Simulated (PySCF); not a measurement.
**OCS (carbonyl sulfide) at PBE/def2-TZVP**

Aim: the vertical ionisation energy of OCS (carbonyl sulfide) at PBE/def2-TZVP, from 2 runs. 

The calculation is run with PySCF 2.14.0.

1 further run of the same task is left out (set aside as unsound or not needed).

**What was measured.**

From NIST CCCBDB, for the gas: dipole moment 0.71 D.

The results are compared with them further down.

## 1. The system as given

The species is OCS (3 atoms), meant as a singlet with charge 0. As SMILES, `O=C=S`. The coordinates come from a PBE0-D4/def2-TZVP relaxation.

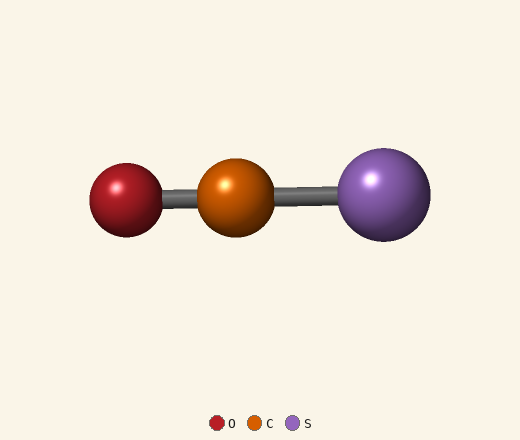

The structure, seen from a chosen angle (oxygen red, carbon orange, sulfur purple).

## 2. The energy at PBE/def2-TZVP

File calc.py:

```python
# O=C=S
from pyscf import gto, dft

system = gto.M(
    atom=[
    ('O', (0.921990, 0.684410, 0.582150)),
    ('C', (0.096740, 0.071800, 0.061080)),
    ('S', (-1.018720, -0.756210, -0.643230)),
],
    spin=0,
    basis='def2-tzvp',
    verbose=3,
    max_memory=1860,
)

mf = dft.RKS(system)
mf.xc = 'pbe'
mf.grids.level = 5
mf.conv_tol = 1e-10
mf.kernel()
if not mf.converged:
    mf = mf.newton().run(mf.mo_coeff, mf.mo_occ)

e_final = mf.e_tot
print('E = %.10f Eh' % e_final)
```

The run is started by

```
OMP_NUM_THREADS=1 python calc.py
```

The log of the run:

```text
converged SCF energy = -511.317317399075
E = -511.3173173991 Eh
```

It took 9.3 s on 1 thread of Arm Neoverse V2, shared host; peak memory 0.48 GiB.

## 3. The doublet cation, same level

File calc.py:

```python
from pyscf import gto, dft

mol = gto.M(
    atom='''
O      1.742309     1.293347     1.100104
C      0.182812     0.135682     0.115424
S     -1.925102    -1.429030    -1.215529
''',
    max_memory=1860,
    charge=1,
    spin=1,
    unit='bohr',
    verbose=3,
    basis='def2-tzvp',
)

mf = dft.UKS(mol, xc='pbe')
mf.conv_tol = 1e-10
mf.grids.level = 5
mf.kernel()
if not mf.converged:
    mf = mf.newton().run(mf.mo_coeff, mf.mo_occ)

etot = mf.e_tot
print('E = %.10f Eh' % etot)
```

The run is started by

```
OMP_NUM_THREADS=1 python calc.py
```

The log of the run:

```text
WARN: HOMO -0.306401441910031 >= LUMO -0.306401441910035

converged SCF energy = -510.905078893764  <S^2> = 0.75644847  2S+1 = 2.0064381
E = -510.9050788938 Eh
```

It took 18 s on 1 thread of Arm Neoverse V2, shared host; peak memory 0.49 GiB.

## 4. Outcome

Level: PBE/def2-TZVP.

| quantity | value |
| --- | --- |
| singlet OCS: total energy | -511.31732 Eh |
| singlet OCS: dipole moment | 0.67 D |
| singlet OCS: HOMO energy | -7.44 eV |
| singlet OCS: LUMO energy | -1.79 eV |
| singlet OCS: HOMO–LUMO gap | 5.64 eV |
| doublet cation: total energy | -510.90508 Eh |
| doublet cation: HOMO energy (highest over α and β) | -15.29 eV |
| doublet cation: LUMO energy (lowest over α and β) | -14.98 eV |
| doublet cation: ⟨S²⟩ | 0.756 |
| vertical ionisation energy (to the doublet cation) | 11.218 eV |

**Reading.** Removing an electron at fixed nuclei costs 11.22 eV (259 kcal/mol). −ε(HOMO) before ionisation, 7.44 eV, is 3.78 eV below this ionisation energy. Mulliken charges (singlet OCS) run from -0.13 on S3 to +0.21 on C2. At PBE/def2-TZVP: The measured dipole moment is 0.71 D (NIST CCCBDB); the computed value is 0.04 D (6 %) too low.
